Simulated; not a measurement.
# C₂H₅ClN₂: one molecule under many settings

How do the results and run time of C₂H₅ClN₂ respond when the settings are drawn wide?

The runs use an electronic-structure code, Gaussian basis; the settings change from run to run.

### Step 1. The geometry

The geometry comes from an earlier relaxation with PBE0-D4 in a triple-zeta def2 set; it is a stationary point, not always the lowest conformer.

SMILES `C/N=C(/N)Cl`, 10 atoms, charge 0, spin multiplicity 1.

Atoms are counted from 1 here; the program's logs count them from 0.

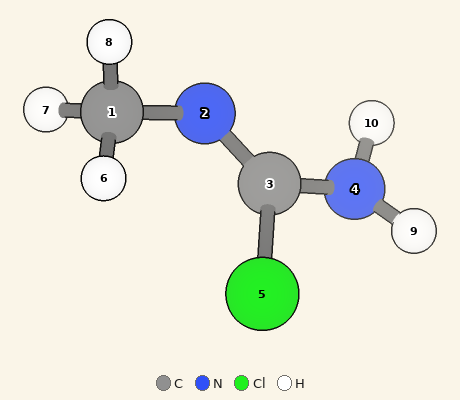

The structure; carbon grey, nitrogen blue, chlorine green, hydrogen white; atoms are numbered from 1 in the order of the file.

### Step 2. BCCD(T)/STO-3G

Set apart from the defaults: relativity set to scalar.

in.yaml reads:

```yaml
crystal:
  periodic: [false, false, false]
  atoms:
    - {symbol: C, position_ang: [-0.956949, -0.247313, 1.341066]}
    - {symbol: N, position_ang: [0.189828, -0.416516, 0.502647]}
    - {symbol: C, position_ang: [0.370643, 0.186204, -0.571825]}
    - {symbol: N, position_ang: [1.502402, 0.098810, -1.326787]}
    - {symbol: Cl, position_ang: [-0.777601, 1.332116, -1.310838]}
    - {symbol: H, position_ang: [-1.695073, 0.451676, 0.933839]}
    - {symbol: H, position_ang: [-0.639180, 0.112611, 2.323719]}
    - {symbol: H, position_ang: [-1.438997, -1.216239, 1.496415]}
    - {symbol: H, position_ang: [1.421325, 0.316078, -2.304037]}
    - {symbol: H, position_ang: [2.106802, -0.668627, -1.081297]}
basis:
  gaussian: {orbitals: STO-3G}
hamiltonian: {xc: {name: HF}, pseudopotentials: {relativity: scalar}}
correlation: {method: bccd_t}
```

Command:

```
> dft run in.yaml --threads 4 --pin off --events-out ev --progress --plain --max-ram 10444MiB
```

Standard output:

```text
Functional definition: HF
  name "HF"
  cite "Fock, Z. Phys. 61, 126 (1930) doi:10.1007/BF01340294"
  parent pbe
  exchange = exact_x
  correlation = 0
449 factors; integrals over basis functions are off by at most 3.8e-5 eV
mean field evaluation 1: about -17435.9516 eV, gradient 3.0e1 eV
mean field evaluation 2: about -17436.1896 eV, gradient 3.0e1 eV
mean field evaluation 4: about -17439.2302 eV, gradient 2.6e0 eV
mean field evaluation 8: about -17439.2884 eV, gradient 2.1e-2 eV
mean field evaluation 16: about -17438.9838 eV, gradient 2.6e0 eV
mean field -17439.28450817 eV, -640.8818849037 hartree, gradient 8.4e-7 eV, S^2 0.000000; 0 other end points of the search recorded, 0 dependent functions left out; unrestricted orbitals would lower it
9 core orbitals not correlated: weight in the atoms' cores, before any rotation towards them, 1.000 or more for the frozen orbitals, at most 0.000 for the correlated occupied ones
reference -17439.28450817 eV, -640.8818849037 hartree; 15, 15 occupied and 10, 10 virtual orbitals, 449 factors
second order -6.09253875 eV of doubles, -0.00000000 eV of singles
cycle   1  -6.87672297 eV  change   -7.8e-1 eV  update   9.1e-2
cycle   2  -7.23798086 eV  change   -3.6e-1 eV  update   3.2e-2
cycle   3  -7.36629012 eV  change   -1.3e-1 eV  update   1.6e-2
cycle   4  -7.37532665 eV  change   -9.0e-3 eV  update   3.6e-3
cycle   5  -7.37448220 eV  change    8.4e-4 eV  update   1.3e-3
cycle   6  -7.37408247 eV  change    4.0e-4 eV  update   3.3e-4
cycle   7  -7.37388485 eV  change    2.0e-4 eV  update   9.4e-5
cycle   8  -7.37386427 eV  change    2.1e-5 eV  update   3.8e-5
cycle   9  -7.37386951 eV  change   -5.2e-6 eV  update   1.2e-5
perturbative correction -0.17764893 eV, -0.0065284776 hartree
Total energy: -17446.83602661 eV, -641.1593980878 hartree
Relativity: scalar
```

It took 0.35 s on 4 threads of Arm Neoverse V1, shared host.

### Step 3. HSE06/def2-mTZVP

Set apart from the defaults: atoms shaken by 0.15 Å, finite nuclei, D3(BJ) dispersion, relativity set to none.

in.yaml reads:

```yaml
crystal:
  periodic: [false, false, false]
  atoms:
    - {symbol: C, position_ang: [-0.739296, -0.088441, 1.150788]}
    - {symbol: N, position_ang: [0.112140, -0.608326, 0.635773]}
    - {symbol: C, position_ang: [0.609013, 0.130188, -0.684770]}
    - {symbol: N, position_ang: [1.502421, -0.033429, -1.333253]}
    - {symbol: Cl, position_ang: [-0.786497, 1.418983, -1.464869]}
    - {symbol: H, position_ang: [-1.577752, 0.249797, 0.723472]}
    - {symbol: H, position_ang: [-0.612180, 0.097013, 2.061711]}
    - {symbol: H, position_ang: [-1.647606, -1.312528, 1.505591]}
    - {symbol: H, position_ang: [1.462732, 0.354878, -1.977369]}
    - {symbol: H, position_ang: [2.127306, -0.882487, -1.306483]}
basis:
  gaussian: {orbitals: def2-mTZVP, nuclear_model: gaussian}
hamiltonian: {xc: {name: HSE06}, dispersion: d3bj, pseudopotentials: {relativity: none}}
output: {forces: true}
```

Same command.

Standard output:

```text
Functional definition: HSE06
  name "HSE06"
  cite "Heyd, Scuseria & Ernzerhof, J. Chem. Phys. 118, 8207 (2003) doi:10.1063/1.1564060"
  cite "Krukau, Vydrov, Izmaylov & Scuseria, J. Chem. Phys. 125, 224106 (2006) doi:10.1063/1.2404663"
  cite "Heyd & Scuseria, J. Chem. Phys. 120, 7274 (2004) doi:10.1063/1.1668634"
  cite "Ernzerhof & Perdew, J. Chem. Phys. 109, 3313 (1998) doi:10.1063/1.476928"
  cite "Perdew, Burke & Ernzerhof, Phys. Rev. Lett. 77, 3865 (1996) doi:10.1103/PhysRevLett.77.3865"
  parent pbe
  parameter a = 0.25
  parameter omega = 0.11/bohr
  # The whole range is PBE's own exchange, as in plane waves. The composition of these papers is wPBEh.
  exchange = pbe_x - a*pbe_x_sr(omega) + a*exact_x_sr(omega)
  correlation = pbe_c
1025 factors; integrals over basis functions are off by at most 9.7e-4 eV
112 factors; integrals over basis functions are off by at most 3.4e-7 eV
mean field evaluation 1: about -17617.6890 eV, gradient 9.4e1 eV
mean field evaluation 2: about -17523.5202 eV, gradient 1.8e2 eV
mean field evaluation 4: about -17635.5963 eV, gradient 1.6e1 eV
mean field evaluation 8: about -17636.2734 eV, gradient 9.2e-1 eV
mean field evaluation 16: about -17636.5535 eV, gradient 1.4e-3 eV
mean field -17636.55347738 eV, -648.1313858085 hartree, gradient 4.6e-5 eV, S^2 0.000000; 0 other end points of the search recorded, 0 dependent functions left out
the calculation of the forces begins
reference -17636.55351596 eV, -648.1313872260 hartree; 24, 24 occupied and 89, 89 virtual orbitals, 1025 factors
Total energy: -17636.69881125 eV, -648.1367267295 hartree
Atom 0 at    -0.739296    -0.088441     1.150788 Å, force   -16.816274     2.059758     6.201560 eV/Å
Atom 1 at     0.112140    -0.608326     0.635773 Å, force    20.872063    -5.424322   -17.210635 eV/Å
Atom 2 at     0.609013     0.130188    -0.684770 Å, force   -19.891542     0.362900    17.566206 eV/Å
Atom 3 at     1.502421    -0.033429    -1.333253 Å, force    16.864433   -18.209751    11.595503 eV/Å
Atom 4 at    -0.786497     1.418983    -1.464869 Å, force     1.664782    -1.131129     0.534286 eV/Å
Atom 5 at    -1.577752     0.249797     0.723472 Å, force    -3.076925     2.678693    -2.052867 eV/Å
Atom 6 at    -0.612180     0.097013     2.061711 Å, force     0.460996     2.451743     8.141202 eV/Å
Atom 7 at    -1.647606    -1.312528     1.505591 Å, force     0.742354     1.551821    -0.041428 eV/Å
Atom 8 at     1.462732     0.354878    -1.977369 Å, force     0.024987    14.438947   -25.010048 eV/Å
Atom 9 at     2.127306    -0.882487    -1.306483 Å, force    -0.844873     1.221340     0.276222 eV/Å
Dipole moment:     0.955121    -0.015097    -0.701203 e Å
```

It took 1.9 s on 4 threads of Arm Neoverse V1, shared host.

Largest force 28.879 eV/Å, dipole 5.69 D.

### Step 4. PBE/x2c-TZVPPall

Set apart from the defaults: D4 dispersion.

in.yaml reads:

```yaml
crystal:
  periodic: [false, false, false]
  atoms:
    - {symbol: C, position_ang: [-0.956949, -0.247313, 1.341066]}
    - {symbol: N, position_ang: [0.189828, -0.416516, 0.502647]}
    - {symbol: C, position_ang: [0.370643, 0.186204, -0.571825]}
    - {symbol: N, position_ang: [1.502402, 0.098810, -1.326787]}
    - {symbol: Cl, position_ang: [-0.777601, 1.332116, -1.310838]}
    - {symbol: H, position_ang: [-1.695073, 0.451676, 0.933839]}
    - {symbol: H, position_ang: [-0.639180, 0.112611, 2.323719]}
    - {symbol: H, position_ang: [-1.438997, -1.216239, 1.496415]}
    - {symbol: H, position_ang: [1.421325, 0.316078, -2.304037]}
    - {symbol: H, position_ang: [2.106802, -0.668627, -1.081297]}
basis:
  gaussian: {orbitals: x2c-TZVPPall}
hamiltonian: {xc: {name: PBE}, dispersion: d4}
```

Same command.

Standard output:

```text
Functional definition: PBE
  name "PBE"
  cite "Perdew, Burke & Ernzerhof, Phys. Rev. Lett. 77, 3865 (1996) doi:10.1103/PhysRevLett.77.3865"
  parent pbe
  parameter kappa = 0.804
  parameter beta = 0.06672455060314922
  exchange = pbe_x(kappa = kappa, mu = beta*pi^2/3)
  correlation = pbe_c(beta = beta)
1262 factors; their error is unknown
mean field evaluation 1: about -17673.6303 eV, gradient 8.9e1 eV
mean field evaluation 2: about -17594.4361 eV, gradient 1.8e2 eV
mean field evaluation 4: about -17689.0935 eV, gradient 2.6e1 eV
mean field evaluation 8: about -17690.4195 eV, gradient 2.2e-1 eV
mean field evaluation 16: about -17690.3945 eV, gradient 4.1e-4 eV
mean field -17690.39447242 eV, -650.1100058815 hartree, gradient 5.1e-5 eV, S^2 0.000000; 0 other end points of the search recorded, 0 dependent functions left out
reference -17690.39451065 eV, -650.1100072864 hartree; 24, 24 occupied and 212, 212 virtual orbitals, 1262 factors
Total energy: -17690.59925107 eV, -650.1175313579 hartree
Relativity: scalar
```

It took 2 s on 4 threads of Arm Neoverse V1, shared host.

### Step 5. r2SCAN50/aug-cc-pVDZ

This run has atoms shaken by 0.15 Å, density fitting with cc-pVTZ-jkfit, a point charge of 1.00 e beside it, high accuracy.

in.yaml reads:

```yaml
crystal:
  periodic: [false, false, false]
  atoms:
    - {symbol: C, position_ang: [-0.834203, -0.378942, 1.450281]}
    - {symbol: N, position_ang: [0.369932, -0.199996, 0.496615]}
    - {symbol: C, position_ang: [0.287839, 0.120077, -0.419601]}
    - {symbol: N, position_ang: [1.267417, 0.144863, -1.303166]}
    - {symbol: Cl, position_ang: [-1.022007, 1.347564, -1.498435]}
    - {symbol: H, position_ang: [-1.623864, 0.324387, 0.931130]}
    - {symbol: H, position_ang: [-0.640933, 0.117905, 2.261842]}
    - {symbol: H, position_ang: [-1.438061, -1.196337, 1.445610]}
    - {symbol: H, position_ang: [1.286605, 0.144836, -2.482140]}
    - {symbol: H, position_ang: [1.976059, -0.778773, -0.986542]}
basis:
  gaussian: {orbitals: aug-cc-pVDZ, fitting: {mean_field: cc-pVTZ-jkfit}, point_charges: [{charge: 1.00, position_ang: [6.419, -0.050, -0.351]}]}
hamiltonian: {xc: {name: r2SCAN50}}
accuracy: high
output: {forces: true}
```

The command is unchanged.

Standard output:

```text
Functional definition: r2SCAN50
  name "r2SCAN50"
  cite "Bursch, Neugebauer, Ehlert & Grimme, J. Chem. Phys. 156, 134105 (2022) doi:10.1063/5.0086040"
  cite "Furness, Kaplan, Ning, Perdew & Sun, J. Phys. Chem. Lett. 11, 8208 (2020) doi:10.1021/acs.jpclett.0c02405"
  cite "Furness, Kaplan, Ning, Perdew & Sun, J. Phys. Chem. Lett. 11, 9248 (2020) doi:10.1021/acs.jpclett.0c03077"
  parent r2scan
  parameter a = 0.5
  parameter k0 = 0.174
  parameter k1 = 0.065
  parameter a1 = 4.9479
  exchange = (1 - a)*r2scan_x(k0 = k0, k1 = k1, a1 = a1) + a*exact_x
  correlation = r2scan_c
587 factors; integrals over basis functions are off by at most 3.0e-1 eV
mean field evaluation 1: about -17638.3270 eV, gradient 5.7e1 eV
mean field evaluation 2: about -17637.7694 eV, gradient 5.8e1 eV
mean field evaluation 4: about -17645.3748 eV, gradient 2.1e0 eV
mean field evaluation 8: about -17645.3872 eV, gradient 4.8e-2 eV
mean field evaluation 16: about -17645.3872 eV, gradient 2.1e-5 eV
mean field -17645.38723353 eV, -648.4560203591 hartree, gradient 5.3e-8 eV, S^2 0.000000; 0 other end points of the search recorded, 0 dependent functions left out
the calculation of the forces begins
reference -17645.38723559 eV, -648.4560204350 hartree; 24, 24 occupied and 140, 140 virtual orbitals, 587 factors
Total energy: -17645.38723559 eV, -648.4560204350 hartree
Atom 0 at    -0.834203    -0.378942     1.450281 Å, force    -0.535720     3.886624    -7.132045 eV/Å
Atom 1 at     0.369932    -0.199996     0.496615 Å, force    -2.757123   -17.242385    48.555368 eV/Å
Atom 2 at     0.287839     0.120077    -0.419601 Å, force    -2.357049    16.770091   -46.084671 eV/Å
Atom 3 at     1.267417     0.144863    -1.303166 Å, force     7.025966    -4.150499    -6.718986 eV/Å
Atom 4 at    -1.022007     1.347564    -1.498435 Å, force     0.094433    -0.948502     1.223902 eV/Å
Atom 5 at    -1.623864     0.324387     0.931130 Å, force     1.535273    -0.932832     0.916494 eV/Å
Atom 6 at    -0.640933     0.117905     2.261842 Å, force     1.331435     1.942309     5.283828 eV/Å
Atom 7 at    -1.438061    -1.196337     1.445610 Å, force    -0.227298    -3.525368     0.185099 eV/Å
Atom 8 at     1.286605     0.144836    -2.482140 Å, force    -1.268942     0.286427     5.252193 eV/Å
Atom 9 at     1.976059    -0.778773    -0.986542 Å, force    -2.828566     3.867986    -1.488512 eV/Å
Dipole moment:     0.032943    -0.624645     0.348093 e Å
```

Run time: 10 s. Hardware: 4 threads of Arm Neoverse V1, shared host.

Largest force 51.600 eV/Å, dipole 3.44 D.

### Step 6. wB97M-V/def2-TZVP

This run has atoms shaken by 0.08 Å, the search for lower states set to off.

in.yaml reads:

```yaml
crystal:
  periodic: [false, false, false]
  atoms:
    - {symbol: C, position_ang: [-0.989941, -0.114944, 1.345296]}
    - {symbol: N, position_ang: [0.087757, -0.585289, 0.417392]}
    - {symbol: C, position_ang: [0.417592, 0.147555, -0.547786]}
    - {symbol: N, position_ang: [1.510274, 0.121678, -1.374312]}
    - {symbol: Cl, position_ang: [-0.812953, 1.401971, -1.336127]}
    - {symbol: H, position_ang: [-1.678809, 0.620568, 0.727473]}
    - {symbol: H, position_ang: [-0.637581, 0.014284, 2.278632]}
    - {symbol: H, position_ang: [-1.472450, -1.260216, 1.487931]}
    - {symbol: H, position_ang: [1.316876, 0.217154, -2.286649]}
    - {symbol: H, position_ang: [2.276722, -0.639330, -1.094706]}
basis:
  gaussian: {orbitals: def2-TZVP}
hamiltonian: {xc: {name: wB97M-V}}
scf: {lower_state_search: off}
```

Same command.

Standard output:

```text
Functional definition: wB97M-V
  name "wB97M-V"
  cite "Mardirossian & Head-Gordon, J. Chem. Phys. 144, 214110 (2016) doi:10.1063/1.4952647"
  cite "Becke, J. Chem. Phys. 107, 8554 (1997) doi:10.1063/1.475007"
  cite "Vydrov & Van Voorhis, J. Chem. Phys. 133, 244103 (2010) doi:10.1063/1.3521275"
  # Of w^i u^j: cxij and so on, Table III.
  parameter omega = 0.3/bohr
  parameter cx = 0.15
  parameter cx01 = 1.007
  parameter cx10 = 0.259
  parameter css00 = 0.443
  parameter css04 = -1.437
  parameter css10 = -4.535
  parameter css20 = -3.390
  parameter css43 = 4.278
  parameter cos00 = 1.000
  parameter cos10 = 1.358
  parameter cos20 = 2.924
  parameter cos21 = -8.812
  parameter cos60 = -1.390
  parameter cos61 = 9.142
  parameter b = 6.0
  parameter c = 0.01
  gx(w, u) = 1 - cx + cx01*u + cx10*w
  gss(w, u) = css00 + css04*u^4 + css10*w + css20*w^2 + css43*w^4*u^3
  gos(w, u) = cos00 + cos10*w + (cos20 + cos21*u)*w^2 + (cos60 + cos61*u)*w^6
  exchange = spin_sum(e_x_unif_sr(omega)*gx(b97_w, b97_u_x)) + cx*exact_x_sr(omega) + exact_x_lr(omega)
  correlation = spin_sum(e_c_pw_mod_same_spin*gss(b97_w, b97_u_same))
      + integral(e_c_pw_mod_opposite_spin*gos(b97_w_opposite, b97_u_opposite)) + vv10(b, c)
these checks for a lower state are left out or cut short: stability, starts, cluster_reference, orbital_swaps, neighbouring_geometries, increment
1153 factors; their error is unknown
282 factors; integrals over basis functions are off by at most 3.1e-5 eV
mean field evaluation 1: about -17650.6056 eV, gradient 5.3e1 eV
mean field evaluation 2: about -17650.1888 eV, gradient 5.6e1 eV
mean field evaluation 4: about -17656.0267 eV, gradient 3.0e0 eV
mean field evaluation 8: about -17656.0551 eV, gradient 9.6e-2 eV
mean field evaluation 16: about -17656.0666 eV, gradient 2.4e-4 eV
mean field -17656.06659413 eV, -648.8484796224 hartree, gradient 2.8e-6 eV, S^2 0.000000; 0 other end points of the search recorded, 0 dependent functions left out
reference -17656.06663829 eV, -648.8484812454 hartree; 24, 24 occupied and 167, 167 virtual orbitals, 1153 factors
Total energy: -17656.06663829 eV, -648.8484812454 hartree
Checks for a lower state left out: stability, starts, cluster_reference, orbital_swaps, neighbouring_geometries, increment
```

It took 4.3 s on 4 threads of Arm Neoverse V1, shared host.

### Step 7. RPA/def2-mTZVP

Options: unrestricted orbitals, atoms shaken by 0.03 Å, correlated electrons set to outside_noble_gas.

in.yaml reads:

```yaml
crystal:
  periodic: [false, false, false]
  atoms:
    - {symbol: C, position_ang: [-0.937577, -0.247358, 1.319110]}
    - {symbol: N, position_ang: [0.166666, -0.479377, 0.515710]}
    - {symbol: C, position_ang: [0.346004, 0.181243, -0.584793]}
    - {symbol: N, position_ang: [1.461664, 0.160529, -1.327533]}
    - {symbol: Cl, position_ang: [-0.798476, 1.290241, -1.346562]}
    - {symbol: H, position_ang: [-1.731135, 0.456543, 0.971320]}
    - {symbol: H, position_ang: [-0.632666, 0.109549, 2.328254]}
    - {symbol: H, position_ang: [-1.403737, -1.220189, 1.507665]}
    - {symbol: H, position_ang: [1.395933, 0.291839, -2.298860]}
    - {symbol: H, position_ang: [2.109679, -0.668405, -1.059220]}
basis:
  gaussian: {orbitals: def2-mTZVP}
magnetization: {spin_polarized: true, initial_magnetization: 0}
hamiltonian: {xc: {name: HSE06}}
correlation: {method: rpa, electrons: outside_noble_gas}
```

Launched as before.

Standard output:

```text
Functional definition: HSE06
  name "HSE06"
  cite "Heyd, Scuseria & Ernzerhof, J. Chem. Phys. 118, 8207 (2003) doi:10.1063/1.1564060"
  cite "Krukau, Vydrov, Izmaylov & Scuseria, J. Chem. Phys. 125, 224106 (2006) doi:10.1063/1.2404663"
  cite "Heyd & Scuseria, J. Chem. Phys. 120, 7274 (2004) doi:10.1063/1.1668634"
  cite "Ernzerhof & Perdew, J. Chem. Phys. 109, 3313 (1998) doi:10.1063/1.476928"
  cite "Perdew, Burke & Ernzerhof, Phys. Rev. Lett. 77, 3865 (1996) doi:10.1103/PhysRevLett.77.3865"
  parent pbe
  parameter a = 0.25
  parameter omega = 0.11/bohr
  # The whole range is PBE's own exchange, as in plane waves. The composition of these papers is wPBEh.
  exchange = pbe_x - a*pbe_x_sr(omega) + a*exact_x_sr(omega)
  correlation = pbe_c
1028 factors; integrals over basis functions are off by at most 1.1e-3 eV
110 factors; integrals over basis functions are off by at most 3.0e-7 eV
mean field evaluation 1: about -17638.0581 eV, gradient 5.1e1 eV
mean field evaluation 2: about -17638.0503 eV, gradient 5.1e1 eV
mean field evaluation 4: about -17646.2433 eV, gradient 2.4e1 eV
mean field evaluation 8: about -17648.8341 eV, gradient 5.7e-1 eV
mean field evaluation 16: about -17648.8347 eV, gradient 1.1e-4 eV
mean field -17648.83467028 eV, -648.5827113229 hartree, gradient 1.2e-6 eV, S^2 0.000000; 0 other end points of the search recorded, 0 dependent functions left out
9 core orbitals not correlated: weight in the atoms' cores, before any rotation towards them, 1.000 or more for the frozen orbitals, at most 0.000 for the correlated occupied ones
reference -17606.94037970 eV, -647.0431245413 hartree; 15, 15 occupied and 89, 89 virtual orbitals, 1028 factors
Total energy: -17636.73915222 eV, -648.1382092330 hartree
```

It took 3.2 s on 4 threads of Arm Neoverse V1, shared host.

⟨S²⟩ 0.000.

### Step 8. PBE/aug-cc-pVDZ

in.yaml reads:

```yaml
crystal:
  periodic: [false, false, false]
  atoms:
    - {symbol: C, position_ang: [-0.956949, -0.247313, 1.341066]}
    - {symbol: N, position_ang: [0.189828, -0.416516, 0.502647]}
    - {symbol: C, position_ang: [0.370643, 0.186204, -0.571825]}
    - {symbol: N, position_ang: [1.502402, 0.098810, -1.326787]}
    - {symbol: Cl, position_ang: [-0.777601, 1.332116, -1.310838]}
    - {symbol: H, position_ang: [-1.695073, 0.451676, 0.933839]}
    - {symbol: H, position_ang: [-0.639180, 0.112611, 2.323719]}
    - {symbol: H, position_ang: [-1.438997, -1.216239, 1.496415]}
    - {symbol: H, position_ang: [1.421325, 0.316078, -2.304037]}
    - {symbol: H, position_ang: [2.106802, -0.668627, -1.081297]}
basis:
  gaussian: {orbitals: aug-cc-pVDZ}
hamiltonian: {xc: {name: PBE}}
output: {forces: true}
```

Launched as before.

Standard output:

```text
Functional definition: PBE
  name "PBE"
  cite "Perdew, Burke & Ernzerhof, Phys. Rev. Lett. 77, 3865 (1996) doi:10.1103/PhysRevLett.77.3865"
  parent pbe
  parameter kappa = 0.804
  parameter beta = 0.06672455060314922
  exchange = pbe_x(kappa = kappa, mu = beta*pi^2/3)
  correlation = pbe_c(beta = beta)
1573 factors; their error is unknown
mean field evaluation 1: about -17628.6603 eV, gradient 9.1e1 eV
mean field evaluation 2: about -17490.5842 eV, gradient 2.1e2 eV
mean field evaluation 4: about -17644.6679 eV, gradient 3.8e1 eV
mean field evaluation 8: about -17647.6690 eV, gradient 5.1e-1 eV
mean field evaluation 16: about -17647.6184 eV, gradient 6.4e-4 eV
mean field -17647.61841745 eV, -648.5380148560 hartree, gradient 2.4e-5 eV, S^2 0.000000; 0 other end points of the search recorded, 0 dependent functions left out
the calculation of the forces begins
reference -17647.61849415 eV, -648.5380176745 hartree; 24, 24 occupied and 140, 140 virtual orbitals, 1573 factors
Total energy: -17647.61849415 eV, -648.5380176745 hartree
Atom 0 at    -0.956949    -0.247313     1.341066 Å, force     0.049602    -0.031341     0.016201 eV/Å
Atom 1 at     0.189828    -0.416516     0.502647 Å, force     0.061513    -0.791278     1.119503 eV/Å
Atom 2 at     0.370643     0.186204    -0.571825 Å, force     0.138360     0.292795    -0.639857 eV/Å
Atom 3 at     1.502402     0.098810    -1.326787 Å, force     0.350347     0.216410    -0.015832 eV/Å
Atom 4 at    -0.777601     1.332116    -1.310838 Å, force    -0.539158     0.560700    -0.378803 eV/Å
Atom 5 at    -1.695073     0.451676     0.933839 Å, force    -0.319018     0.300437    -0.174194 eV/Å
Atom 6 at    -0.639180     0.112611     2.323719 Å, force     0.120327     0.144742     0.434735 eV/Å
Atom 7 at    -1.438997    -1.216239     1.496415 Å, force    -0.211216    -0.410944     0.086310 eV/Å
Atom 8 at     1.421325     0.316078    -2.304037 Å, force    -0.010551     0.127189    -0.556244 eV/Å
Atom 9 at     2.106802    -0.668627    -1.081297 Å, force     0.359793    -0.408709     0.108180 eV/Å
Dipole moment:     0.151318    -0.163215    -0.175872 e Å
```

Run time: 2.4 s. Hardware: 4 threads of Arm Neoverse V1, shared host.

Largest force 1.372 eV/Å, dipole 1.36 D.

(Part 1 of 2 ends here.)
